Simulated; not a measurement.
# The band structure of Cu₃N by PBEsol, LDA and r²SCAN

Cu₃N in the cubic space group Pm3̄m, a = 3.807 Å. The same cell and path were run with PBEsol, LDA and r²SCAN. Each set has its zero at its own valence-band top.

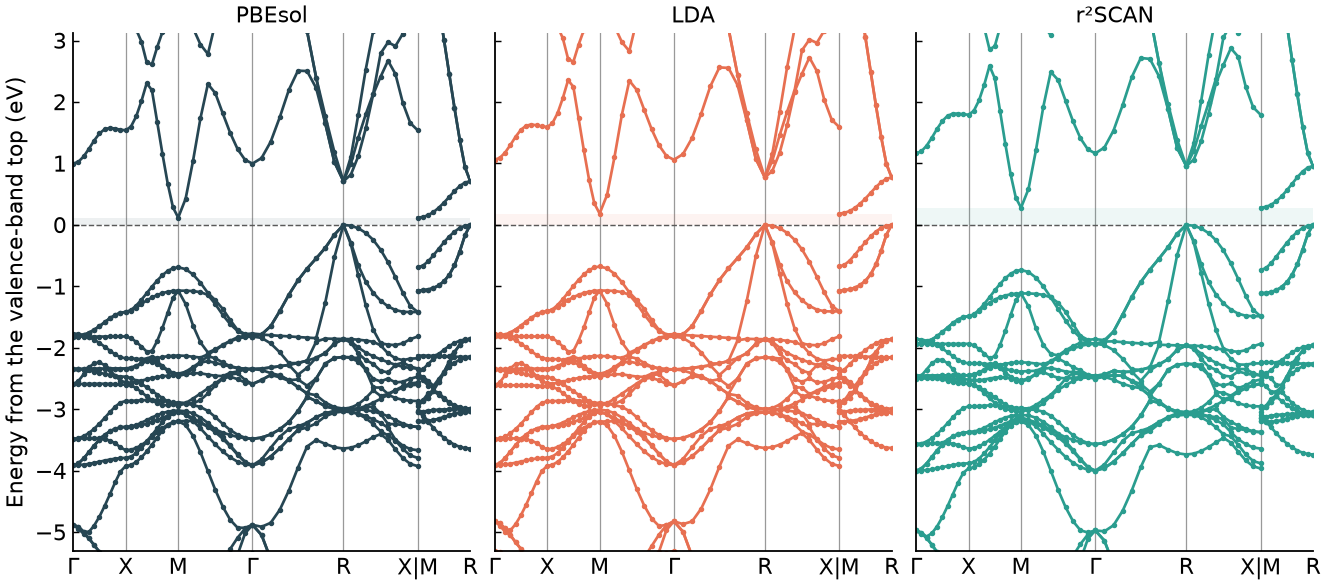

```
functional  gap on the path (eV)  smallest vertical gap (eV)  valence top  conduction bottom
    PBEsol                  0.12                        0.64            R                  M
       LDA                  0.18                        0.71            R                  M
    r²SCAN                  0.28                        0.85            R                  M
```

r²SCAN gives the widest gap on this path, 0.28 eV, and PBEsol the narrowest, 0.12 eV: 0.16 eV apart. Both band edges stay at the same points.

Unless a measurement is named, the values are calculated.

Run times and hardware (SCF, optical response and bands, Cu3N, 4 atoms, k-mesh 6×6×6, dense mesh 10×10×10), all on 4 threads of Intel Xeon at 2.50GHz (Skylake/Cascade Lake), shared host:

| level | cutoff | wall time |
| --- | --- | --- |
| PBEsol | 420 eV | 49 s |
| LDA | 420 eV | 50 s |
| r2SCAN | 500 eV | 63 s |
